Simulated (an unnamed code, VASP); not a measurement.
# Cross-check of HgF2 between VASP and the unnamed code, part 2 of 3

One calculation is typed for both programs; each brings its own data sets and cutoff. How far apart do they land?  The structure shown is the end of the VASP relaxation below.

VASP 6.6.1 and the unnamed code.

So far: The structure; VASP: relaxation, PBEsol.

The database entry behind the starting cell differs from later determinations by our own check (an entry of 1933 in kX units), so it need not match the best structure at ambient conditions.

## 3. The unnamed code: single point, PBEsol

Level of this step: the unnamed code beside VASP: Kohn-Sham DFT, plane waves, PBEsol (unnamed code).

The unnamed code runs on its default PAW (the set named soft_2) files.

The same cell, functional, mesh and smearing now go to the unnamed code, which takes its cutoff from its data sets.

The input, input.yaml:

```yaml
crystal:
  lattice:
    - [3.91737157, 0.0, 0.0]
    - [-1.95868578, 3.39254329, 0.0]
    - [0.0, 0.0, 26.19482172]
  atoms:
    - { symbol: F, position: [0.0, 0.0, 0.28631613] }
    - { symbol: F, position: [0.33333333, 0.66666667, 0.34736866] }
    - { symbol: F, position: [0.66666667, 0.33333333, 0.4084212] }
    - { symbol: F, position: [0.0, 0.0, 0.46947373] }
    - { symbol: F, position: [0.33333333, 0.66666667, 0.53180458] }
    - { symbol: F, position: [0.66666667, 0.33333333, 0.59315264] }
    - { symbol: F, position: [0.0, 0.0, 0.65602844] }
    - { symbol: F, position: [0.33333333, 0.66666667, 0.71620773] }
    - { symbol: Hg, position: [0.66666667, 0.33333333, 0.3168424] }
    - { symbol: Hg, position: [0.33333333, 0.66666667, 0.43894747] }
    - { symbol: Hg, position: [0.0, 0.0, 0.56254155] }
    - { symbol: Hg, position: [0.66666667, 0.33333333, 0.68639369] }
hamiltonian:
  xc: pbesol
  pseudopotentials: { kind: paw }
kpoints:
  mp_grid: { grid: [6, 6, 1] }
scf:
  occupations: { method: gaussian, width: 0.05 }
  n_extra_bands: 7
efield:
  axis: 3
  dipole_correction: true
  ramp_width: 0.04
output:
  forces: true
  eigenvalues: true
```

Run with:

```console
$ dft run input.yaml --threads 4 --pin off --max-ram 9216MiB --backend cpu --events-out ev --progress --plain --runs-dir out
```

Numbers of over 12 decimals in the logs are rounded to 6 here.

Log:

```text
scf.n_extra_bands = 7 over 68 filled bands (N_el = 136.0): the run solves 75 bands
Engine: dft, aarch64-unknown-linux-gnu
Pseudopotentials: kind: paw
Pseudopotential: F, paw, valence charge 7, recommended cutoff 420 eV (normal), F.paw
Pseudopotential: Hg, paw, valence charge 20, recommended cutoff 420 eV (normal), Hg.paw
Functional definition: PBEsol
  exchange = pbesol_x
  correlation = pbesol_c
Crystal: 12 atoms, lattice volume = 348.125 Å³
Basis set: ecut = 420 eV, 6867 PW (Γ), exchange–correlation on 54×54×360 points (8 copies of the dense FFT grid, shifted against one another)
Bands: 75, of which v1, the nominal top of the filled ones, is band 68 counted from 1 (67 counted from 0)
Symmetry: 6 space group operations
Space group: P3m1 (ITA 156), of the structure as read, at distance tolerance 7.0e-5 Å
k-points: 7 of 36 (time reversal used)
Non-local potential: F, projectors of the file, l = 0: 2, l = 1: 2, l = 2: 1
Non-local potential: Hg, projectors of the file, l = 0: 3, l = 1: 2, l = 2: 2, l = 3: 1
PAW form: soft (Blöchl's): semilocal exchange-correlation on the pseudo side does not see the compensation charge
PAW frozen core: F, regenerated for the run's functional, and the local potential with it (the file was generated under x = pbe(κ = 0.804, μ = 0.219515), c = pbe(β = 0.066725))
PAW frozen core: Hg, regenerated for the run's functional, and the local potential with it (the file was generated under x = pbe(κ = 0.804, μ = 0.219515), c = pbe(β = 0.066725))
PAW one-centre angular grid: F, 110 points (default); XC on 64 Gauss nodes
PAW one-centre angular grid: Hg, 590 points (default); XC on 64 Gauss nodes
Initial density: superposition of atomic densities (neutral atoms: chi_scale 0, normalization atom), corrected by the library's trained network
Initial wavefunctions: pseudopotential atomic-orbital guess
Functional: x = pbesol(κ = 0.804, μ = 0.123457), c = pbesol(β = 0.046)
SCF iter   1: F=—  HF=-61069.668392 eV  |F-HF|=—  |Δ(HF+E_count)|=         —  Δρ=1.12e-2  dr2=2.88e-1  ethr=1.77e-3  p=0.005 e·Å  D=2.66e-3 V/Å  ΔV_dip=-0.07 eV  dr2_dipole=5.95e-7  V_vac-E_F(+/−)=7.23/7.30 eV  ⟨swp⟩=6.7  Hψ=2116  notcnv=0
efield: sawtooth ramp at fractional position 0.9813 (placed from the atoms, in the widest stretch of the axis that holds none; the zero of the levels goes with the place), width 0.0400; the density the first Hamiltonian is built on has a dipole p = 0.005 e·Å; the dipole correction subtracts the counter field D = 2.66e-3 V/Å, which shifts the + side's vacuum level by -0.07 eV against the − side's; the planar-averaged density in the ramp window peaks in size at 5.6e-6 e/Å³
preconditioner: auto → Resta (q_TF=auto, 2.333 Å⁻¹)  ε∞=4.3  [insulator: Δε(μ)=0.938 eV  Ē_g=11.239 eV  σ=0.050 eV  W_gap=1.00  n_scr=84 (ndim 8)  ℏωp=20.3 eV  f_vac=0.525  D(μ)=0.00/eV (n_scr^D=0)  ε∞_Penn≈4.3  vacuum switching on, ρ_ref=9.2e-3 e/Å³]
SCF iter   2: F=—  HF=-61069.596541 eV  |F-HF|=—  |Δ(HF+E_count)|=   7.19e-2  Δρ=2.70e-3  dr2=1.25e-2  ethr=2.12e-4  p=0.005 e·Å  D=2.82e-3 V/Å  ΔV_dip=-0.07 eV  dr2_dipole=6.45e-7  V_vac-E_F(+/−)=7.37/7.44 eV  ⟨swp⟩=2.0  Hψ=1029  notcnv=0  defer=21
SCF iter   3: F=—  HF=-61069.594335 eV  |F-HF|=—  |Δ(HF+E_count)|=   2.21e-3  Δρ=7.97e-4  dr2=1.95e-3  ethr=9.16e-6  p=0.005 e·Å  D=2.86e-3 V/Å  ΔV_dip=-0.07 eV  dr2_dipole=6.70e-7  V_vac-E_F(+/−)=7.36/7.44 eV  ⟨swp⟩=2.0  Hψ=890  notcnv=0  defer=21
SCF iter   4: F=—  HF=-61069.594701 eV  |F-HF|=—  |Δ(HF+E_count)|=   3.66e-4  Δρ=3.67e-4  dr2=3.14e-4  ethr=1.44e-6  p=0.005 e·Å  D=2.79e-3 V/Å  ΔV_dip=-0.07 eV  dr2_dipole=5.71e-9  V_vac-E_F(+/−)=7.38/7.45 eV  ⟨swp⟩=2.0  Hψ=813  notcnv=0  defer=21
SCF iter   5: F=—  HF=-61069.594715 eV  |F-HF|=—  |Δ(HF+E_count)|=   1.36e-5  Δρ=1.65e-4  dr2=7.33e-5  ethr=2.31e-7  p=0.005 e·Å  D=2.81e-3 V/Å  ΔV_dip=-0.07 eV  dr2_dipole=3.68e-8  V_vac-E_F(+/−)=7.38/7.46 eV  ⟨swp⟩=2.0  Hψ=844  notcnv=0  defer=21
SCF iter   6: F=—  HF=-61069.594846 eV  |F-HF|=—  |Δ(HF+E_count)|=   1.31e-4  Δρ=4.66e-5  dr2=7.54e-6  ethr=5.39e-8  p=0.005 e·Å  D=2.79e-3 V/Å  ΔV_dip=-0.07 eV  dr2_dipole=1.05e-9  V_vac-E_F(+/−)=7.38/7.45 eV  ⟨swp⟩=2.0  Hψ=854  notcnv=0  defer=21
SCF iter   7: F=—  HF=-61069.594855 eV  |F-HF|=—  |Δ(HF+E_count)|=   8.59e-6  Δρ=4.26e-5  dr2=4.57e-6  ethr=5.55e-9  p=0.005 e·Å  D=2.79e-3 V/Å  ΔV_dip=-0.07 eV  dr2_dipole=4.28e-9  V_vac-E_F(+/−)=7.38/7.45 eV  ⟨swp⟩=2.0  Hψ=868  notcnv=0  defer=21
SCF iter   8: F=—  HF=-61069.594855 eV  |F-HF|=—  |Δ(HF+E_count)|=   4.90e-8  Δρ=1.16e-5  dr2=3.55e-7  ethr=3.36e-9  p=0.005 e·Å  D=2.79e-3 V/Å  ΔV_dip=-0.07 eV  dr2_dipole=7.54e-10  V_vac-E_F(+/−)=7.38/7.45 eV  ⟨swp⟩=2.0  Hψ=866  notcnv=0  defer=21
SCF iter   9: F=-61069.594855 eV  HF=-61069.594855 eV  |F-HF|=2.24e-8  |Δ(HF+E_count)|=   2.94e-7  Δρ=4.90e-6  dr2=5.87e-8  ethr=7.35e-11  p=0.005 e·Å  D=2.79e-3 V/Å  ΔV_dip=-0.07 eV  dr2_dipole=1.36e-10  V_vac-E_F(+/−)=7.38/7.45 eV  ⟨swp⟩=12.1  Hψ=2636  notcnv=0
SCF 1 converged in 9 iterations: F = -61069.594855 eV  dr2 = 5.87e-8
  greatest PAW one-centre occupation: 1.000 electrons in one spin orbital (limit 2), on the Hg atom at site 11 (counted from 0), in its partial waves of l = 0
SCF converged after 9 iterations
Free energy (F): -61069.594855 eV
Harris-Foulkes:  -61069.594855 eV  (|F-HF|=2.24e-8)
Internal energy: -61069.594855 eV  (E = F + TS)
E sigma→0 (E₀):  -61069.594855 eV
Fermi energy:    -0.196513 eV
Dipole field:    D = 0.002781 V/Å  (p = 0.005350 e·Å, saw-weighted, corrected)
Work function:   Φ+ = 7.3791 eV   Φ− = 7.4520 eV
Levels:          The Fermi level and band energies are counted from a zero that moves with the ramp; work functions are not
--- Per-component energies (eV) ---
  E_band       = -2985.037629
  E_kinetic    = 4039.900554
  E_local      = -161713.795424  (includes V_loc(G=0)·N_el)
  E_nonlocal   = 915.155266
  E_hartree    = 78951.300608
  E_xc         = -1488.390261
  E_vxc        = -1836.414756  (∫ρ·V_xc dr)
  E_paw        = -40750.788606  (= ΣΔE_a)
  E_vpaw       = -2292.498411  (= ΣTr[D̂ρ^β])
  E_aug_tail   = 0.019456  (compensation charges beyond the density's cutoff)
  E_efield     = 0.000007  (sawtooth field / dipole correction)
  E_vefield    = 0.001159  (∫n·V_field dr)
  E_ewald      = 58975.349398
  E_core_change = 1.654146  (= ΣΔE_core)
  E_smearing   = -0.000000  (= −TS)
  E_closure    = 0.000000  (closes the sum)
  Σ components = -61069.594855   (vs F -61069.594855, Δ=0.00e0)
--- Forces (eV/Å), atoms counted from 1 ---
  atom   1  F      0.00000000     0.00000000     0.09284697
  atom   2  F     -0.00000000    -0.00000000    -0.08992575
  atom   3  F      0.00000000     0.00000000     0.07343044
  atom   4  F     -0.00000000    -0.00000000     0.04570044
  atom   5  F      0.00000000     0.00000000    -0.00866410
  atom   6  F     -0.00000000    -0.00000000    -0.01783172
  atom   7  F      0.00000000     0.00000000    -0.01061862
  atom   8  F     -0.00000000    -0.00000000    -0.04147767
  atom   9  Hg     0.00000000     0.00000000    -0.10694433
  atom  10  Hg    -0.00000000     0.00000000     0.10542779
  atom  11  Hg     0.00000000    -0.00000000    -0.01561471
  atom  12  Hg    -0.00000000    -0.00000000    -0.02636408
  max |Σ_I F_I| component: 3.53e-5 eV/Å
--- Band table (eV; the first three rows and the last of 7) ---
  k-point 0: bands = [... 64 lower, -0.7491, -0.7491, -0.7199, -0.7199, 0.3252, 0.9777, 2.0153, 3.1380, ... 3 higher]
  k-point 1: bands = [... 64 lower, -0.8972, -0.8539, -0.8065, -0.7776, 1.2059, 1.6409, 2.4526, 3.4096, ... 3 higher]
  k-point 2: bands = [... 64 lower, -0.9366, -0.9011, -0.8461, -0.8213, 2.7363, 2.9283, 3.3993, 3.9980, ... 3 higher]
  k-point 6: bands = [... 64 lower, -1.2827, -1.1973, -0.9607, -0.9186, 3.8887, 3.9063, 4.2057, 4.2780, ... 3 higher]
```

Elapsed: 6.5 s, on 4 threads of Arm Neoverse V1, shared host; peak memory 0.84 GiB.

## 4. Side by side

Known differences besides the PAW data sets themselves: the data sets hold 136 valence electrons in the unnamed code (default PAW (the set named soft_2) files) and 104 in VASP; the cutoff is 420 eV in the unnamed code and 400 eV in VASP (PREC = Normal); the unnamed code makes its cores anew for this functional, VASP keeps those of its PBE data sets; VASP leaves aspherical gradient terms in its spheres out (LASPH is not set), the unnamed code keeps them. Total energies have different zeros and are not compared.

Compared:

| quantity | unnamed code | VASP | difference |
| --- | --- | --- | --- |
| gap on the k mesh (eV) | 1.045 | 1.019 | +0.026 |

Forces on 10 of the 12 atoms, picked by the larger force of the two programs (eV/Å; atoms numbered as in POSCAR):

| atom | unnamed code x, y, z | VASP x, y, z |
| --- | --- | --- |
| F1 | 0.000, 0.000, 0.093 | 0.000, 0.000, 0.041 |
| F2 | 0.000, 0.000, -0.090 | 0.000, 0.000, -0.143 |
| F3 | 0.000, 0.000, 0.073 | 0.000, 0.000, 0.079 |
| F4 | 0.000, 0.000, 0.046 | 0.000, 0.000, 0.061 |
| F5 | 0.000, 0.000, -0.009 | 0.000, 0.000, -0.026 |
| F7 | 0.000, 0.000, -0.011 | 0.000, 0.000, -0.022 |
| F8 | 0.000, 0.000, -0.041 | 0.000, 0.000, 0.017 |
| Hg9 | 0.000, 0.000, -0.107 | 0.000, 0.000, -0.142 |
| Hg10 | 0.000, 0.000, 0.105 | 0.000, 0.000, 0.113 |
| Hg12 | 0.000, 0.000, -0.026 | 0.000, 0.000, 0.020 |

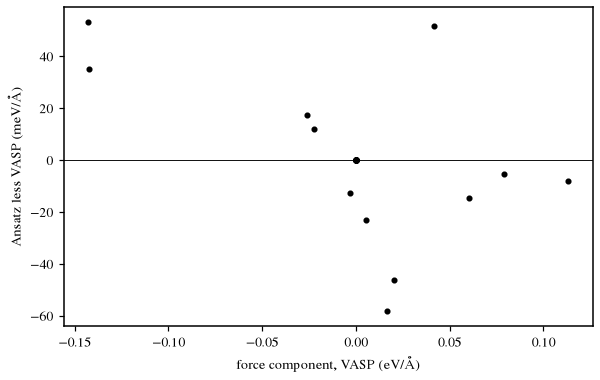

Difference of the force components against their size.

The forces differ by 20 meV/Å r.m.s., which is 45.2 % of the r.m.s. force of 0.04 eV/Å (both taken over all components, held atoms included).

## 5. Looking for the cause

The difference is large enough to ask for its cause, so further runs change the set-up of one program at a time, as the table lists.

| run | r.m.s. force difference (meV/Å) |
| --- | --- |
| as above | 20 |
| cores kept as stored, as VASP does, whose cores stay as stored | 19 |
| unnamed code's larger PAW set (cutoff 1300 eV) | 20 |
| norm-conserving potentials (cutoff 1143 eV) | 23 |

Wall times of the further runs, in the table's order: the unnamed code 6.4 s, the unnamed code 36 s and the unnamed code 34 s, on 4 threads of Arm Neoverse V1, shared host.

## 6. The unnamed code: band structure, PBEsol

Levels along a path test the potential and the projectors away from the mesh points.

The input, input.yaml:

```yaml
crystal:
  lattice:
    - [3.9173715678, 0.0, 0.0]
    - [-1.9586857839, 3.3925432938, 0.0]
    - [0.0, 0.0, 26.1948217196]
  atoms:
    - { symbol: F, position: [0.0, 0.0, 0.28631613] }
    - { symbol: F, position: [0.33333333, 0.66666667, 0.34736866] }
    - { symbol: F, position: [0.66666667, 0.33333333, 0.4084212] }
    - { symbol: F, position: [0.0, 0.0, 0.46947373] }
    - { symbol: F, position: [0.33333333, 0.66666667, 0.531804577] }
    - { symbol: F, position: [0.66666667, 0.33333333, 0.5931526423] }
    - { symbol: F, position: [0.0, 0.0, 0.6560284379] }
    - { symbol: F, position: [0.33333333, 0.66666667, 0.7162077306] }
    - { symbol: Hg, position: [0.66666667, 0.33333333, 0.3168424] }
    - { symbol: Hg, position: [0.33333333, 0.66666667, 0.43894747] }
    - { symbol: Hg, position: [0.0, 0.0, 0.56254155] }
    - { symbol: Hg, position: [0.66666667, 0.33333333, 0.6863936895] }
hamiltonian:
  xc: pbesol
  pseudopotentials: { kind: paw }
kpoints:
  mp_grid: { grid: [6, 6, 1] }
  band_path:
    path:
      - [0.0, 0.0, 0.0]
      - [0.03846, 0.0, 0.0]
      - [0.07692, 0.0, 0.0]
      - [0.15385, 0.0, 0.0]
      - [0.19231, 0.0, 0.0]
      - [0.26923, 0.0, 0.0]
      - [0.30769, 0.0, 0.0]
      - [0.34615, 0.0, 0.0]
      - [0.42308, 0.0, 0.0]
      - [0.46154, 0.0, 0.0]
      - [0.5, 0.0, 0.0]
      - [0.48718, 0.02564, 0.0]
      - [0.47436, 0.05128, 0.0]
      - [0.44872, 0.10256, 0.0]
      - [0.4359, 0.12821, 0.0]
      - [0.41026, 0.17949, 0.0]
      - [0.39744, 0.20513, 0.0]
      - [0.37179, 0.25641, 0.0]
      - [0.35897, 0.28205, 0.0]
      - [0.34615, 0.30769, 0.0]
      - [0.33333, 0.33333, 0.0]
      - [0.30769, 0.30769, 0.0]
      - [0.25641, 0.25641, 0.0]
      - [0.23077, 0.23077, 0.0]
      - [0.20513, 0.20513, 0.0]
      - [0.15385, 0.15385, 0.0]
      - [0.12821, 0.12821, 0.0]
      - [0.07692, 0.07692, 0.0]
      - [0.05128, 0.05128, 0.0]
      - [0.0, 0.0, 0.0]
    npoints: 1
scf:
  occupations: { method: gaussian, width: 0.05 }
  n_extra_bands: 12
efield:
  axis: 3
  dipole_correction: true
  ramp_width: 0.04
output:
  forces: true
  eigenvalues: true
```

Log:

```text
[...]
Crystal: 12 atoms, lattice volume = 348.125 Å³
Basis set: ecut = 420 eV, 6867 PW (Γ), exchange–correlation on 54×54×360 points (8 copies of the dense FFT grid, shifted against one another)
Bands: 80, of which v1, the nominal top of the filled ones, is band 68 counted from 1 (67 counted from 0)
Symmetry: 6 space group operations
[...]
k-point 1: bands = [... 64 lower, -0.8972, -0.8539, -0.8065, -0.7776, 1.2060, 1.6410, 2.4526, 3.4097, ... 8 higher]
  k-point 2: bands = [... 64 lower, -0.9365, -0.9011, -0.8461, -0.8213, 2.7364, 2.9283, 3.3993, 3.9980, ... 8 higher]
  k-point 6: bands = [... 64 lower, -1.2826, -1.1972, -0.9607, -0.9186, 3.8887, 3.9063, 4.2057, 4.2780, ... 8 higher]
[key lines of the parts left out:]
SCF converged after 9 iterations
Free energy (F): -61069.594855 eV
Fermi energy:    -0.196485 eV
Dipole field:    D = 0.002782 V/Å  (p = 0.005351 e·Å, saw-weighted, corrected)
Work function:   Φ+ = 7.3790 eV   Φ− = 7.4520 eV
```

Run time: 21 s. Hardware: 4 threads; peak memory 1.1 GiB; 82 s of CPU time.

## 7. VASP: band structure, PBEsol

The same cell, functional, mesh and smearing now go to VASP, with its own data sets and cutoff.

The input, INCAR:

```
SYSTEM = HgF2
PREC = Normal
ENCUT = 400
EDIFF = 1E-06
NELM = 120
ISMEAR = 0
SIGMA = 0.05
LREAL = .FALSE.
ALGO = Fast
GGA = PS
NBANDS = 80
LORBIT = 11
LWAVE = .TRUE.
LCHARG = .TRUE.
IDIPOL = 3
LDIPOL = .TRUE.
DIPOL = 0.5 0.5 0.501
LVHAR = .TRUE.
LVACPOTAV = .TRUE.
LELF = .TRUE.
NEDOS = 1500
```

The input, POSCAR:

```
HgF2
1.0
    3.9173715678      0.0000000000      0.0000000000
   -1.9586857839      3.3925432938      0.0000000000
    0.0000000000      0.0000000000     26.1948217196
F Hg
8 4
Direct
    0.0000000000      0.0000000000      0.2863161300
    0.3333333300      0.6666666700      0.3473686600
    0.6666666700      0.3333333300      0.4084212000
    0.0000000000      0.0000000000      0.4694737300
    0.3333333300      0.6666666700      0.5318045770
    0.6666666700      0.3333333300      0.5931526423
    0.0000000000      0.0000000000      0.6560284379
    0.3333333300      0.6666666700      0.7162077306
    0.6666666700      0.3333333300      0.3168424000
    0.3333333300      0.6666666700      0.4389474700
    0.0000000000      0.0000000000      0.5625415500
    0.6666666700      0.3333333300      0.6863936895
```

The input, KPOINTS:

```
Automatic mesh
0
Gamma
6 6 1
0 0 0
```

The input, KPOINTS_OPT:

```
Line mode
14
Line-mode
Reciprocal
  0.00000000   0.00000000   0.00000000 GAMMA
  0.50000000   0.00000000   0.00000000 M

  0.50000000   0.00000000   0.00000000 M
  0.33333333   0.33333333   0.00000000 K

  0.33333333   0.33333333   0.00000000 K
  0.00000000   0.00000000   0.00000000 GAMMA
```

PAW data sets: F and Hg (PBE family, release 64).

Run with:

```console
$ mpirun -np 2 vasp_std
```

Log:

```text
[banner, memory and clock lines left out]
running    2 mpi-ranks, on    1 nodes
[...]
[... a notice as in an earlier step ...]

 LDA part: xc-table for (Slater+PW92), standard interpolation
 POSCAR, INCAR and KPOINTS ok, starting setup
[...]
entering main loop
       N       E                     dE             d eps       ncg     rms          rms(c)
DAV:   1     0.810848593260E+03    0.81085E+03   -0.44810E+04  1144   0.950E+02
DAV:   2     0.190545246188E+02   -0.79179E+03   -0.75767E+03  1312   0.297E+02
DAV:   3    -0.398359014946E+02   -0.58890E+02   -0.58329E+02  1264   0.837E+01
DAV:   4    -0.404088651009E+02   -0.57296E+00   -0.57270E+00  1224   0.889E+00
[...]
RMM:  16    -0.342946543694E+02   -0.50845E-05   -0.15200E-06  1082   0.376E-03    0.422E-03
RMM:  17    -0.342946559270E+02   -0.15576E-05   -0.41176E-07  1049   0.197E-03    0.412E-03
RMM:  18    -0.342946559320E+02   -0.49804E-08   -0.36206E-07  1056   0.174E-03
|                                                                             |
[...]
|                                                                             |

   1 F= -.34294656E+02 E0= -.34294656E+02  d E =-.177524E-10
 Start KPOINTS_OPT (optional k-point list driver)
k-point batch [1-7\42]
       N       E                     dE             ncg
DAV:   1    -0.122419244141E+04   -0.35490E+04     1120
DAV:   2    -0.679808354476E+04   -0.55739E+04     1368
DAV:   3    -0.721131071141E+04   -0.41323E+03     1248
DAV:   4    -0.721516774465E+04   -0.38570E+01     1240
DAV:   5    -0.721519479289E+04   -0.27048E-01     1248
DAV:   6    -0.721519504407E+04   -0.25118E-03     1248
DAV:   7    -0.721519504686E+04   -0.27835E-05     1088
DAV:   8    -0.721519504691E+04   -0.49021E-07      760
[...]
k-point batch [36-42\42]
       N       E                     dE             ncg
DAV:   1    -0.122773665969E+04   -0.41480E+04     1136
DAV:   2    -0.679720495382E+04   -0.55695E+04     1352
DAV:   3    -0.721542624720E+04   -0.41822E+03     1248
DAV:   4    -0.721942689570E+04   -0.40006E+01     1248
DAV:   5    -0.721945429312E+04   -0.27397E-01     1224
DAV:   6    -0.721945454369E+04   -0.25056E-03     1264
DAV:   7    -0.721945454642E+04   -0.27388E-05     1056
DAV:   8    -0.721945454647E+04   -0.49063E-07      776
 writing wavefunctions
```

(Part 2 of 3 ends here.)

[Lines on the potential files, build, host, timing and source positions are cut from VASP's logs without a mark.]

[Logs are printed without paths, hosts, clocks, repeated set-up lines and the standing remarks that a program may print on its own settings, such as how far it seeks lower states.]

[Hosts, paths, dates, database ids (printed as entryN), source tags and the programs' standing remarks are cut or masked in the printed files.]
